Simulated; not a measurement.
# VS₂: electron bands

A single layer of VS₂ with a hexagonal cell, 2.9 Å from its lowest to its highest nuclei, a = 3.050 Å in the plane. These bands were calculated with the LDA functional and spin–orbit coupling (a plane-wave cutoff of 420 eV and 18 × 18 × 1 k-points). Zero is the Fermi level.

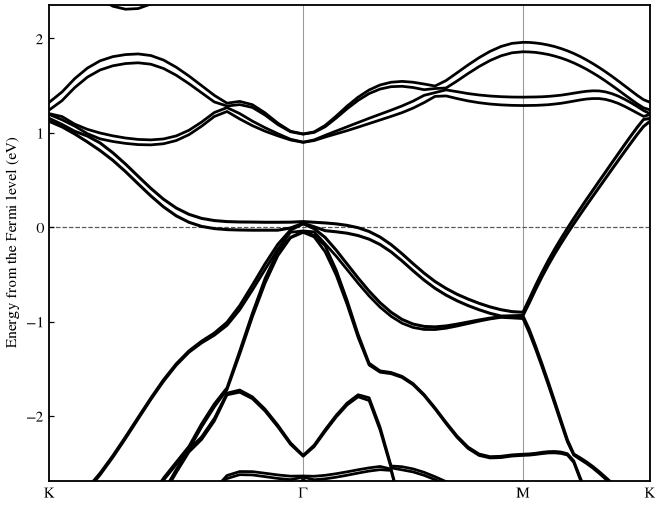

Three bands cross the Fermi level on these lines, so there is no gap. The lowest of them runs from −2.97 eV at K to 0.04 eV at Γ. Another, higher up, runs from −0.94 eV between M and Γ (about 10 % of the way from M) to 1.12 eV at K.

Cost of the run (SCF and bands, LDA, spin-orbit, VS2, 3 atoms, k-mesh 18×18×1, cutoff 420 eV): 1.8 min of wall time on 4 threads of Arm Neoverse V1, shared host.
